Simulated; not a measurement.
# Reflectivity of hafnium

Hafnium (Hf), space group P6₃/mmc (No. 194), a = 3.197 Å and c = 5.058 Å. The response was computed with PBEsol, for independent particles, on a mesh of 15 × 15 × 8 k-points. The carriers enter as a Drude term with a damping of 0.05 eV, which is set by hand. The field points across the optic axis.

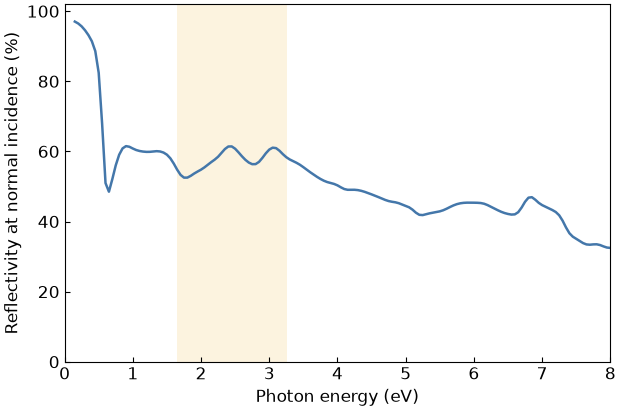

At 0.5 eV the metal reflects 82 % of the light. Within the visible range (shaded) the value runs between 53 and 61 %. The carriers alone would have a plasma energy of 4.1 eV; transitions between bands shape the curve as well.

Local fields are left out. Spin–orbit coupling, sizeable for Hf, isn't included.

The run (SCF and optical response, PBEsol, Hf, 2 atoms, k-mesh 11×11×6, cutoff 420 eV, dense mesh 15×15×8) took 81 s on 4 threads of Intel Xeon at 2.50GHz (Skylake/Cascade Lake), shared host.
